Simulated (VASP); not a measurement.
# Ni: electron bands by spin

Nickel (Ni), cubic, space group Fm3̄m (No. 225), with a = 3.615 Å. Calculated in VASP with the PBE functional (19 × 19 × 19 k-points). The cell of 1 atom carries a moment of 0.67 μB. Zero is the Fermi level, the same for both spins.

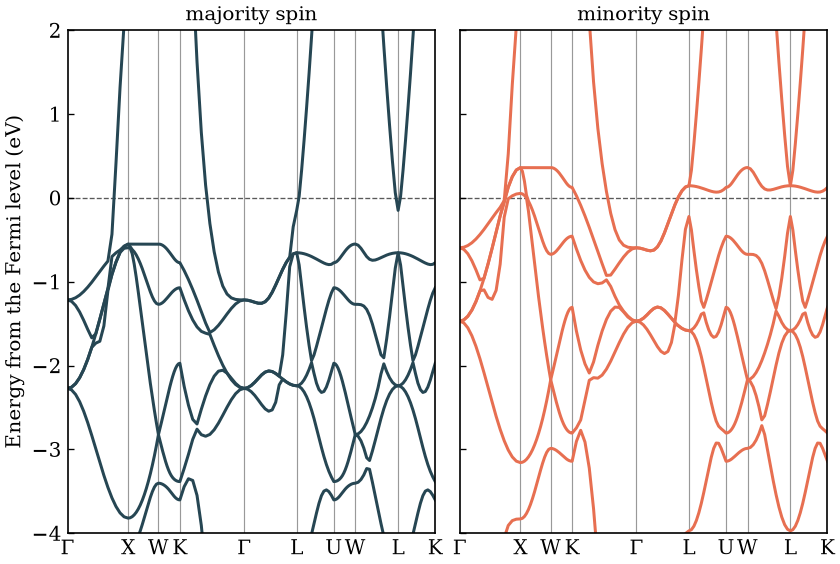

One majority band crosses the Fermi level. Four minority bands cross the Fermi level. The bands are those of this one magnetic state; whether another order of the moments lies lower isn't tested here.

Run time: 21 s on 2 MPI ranks of AMD EPYC 9R45 (Zen 5), shared host (VASP, SCF and bands, PBE, spin-polarised, Ni, 1 atom, k-mesh 19×19×19, cutoff 400 eV).
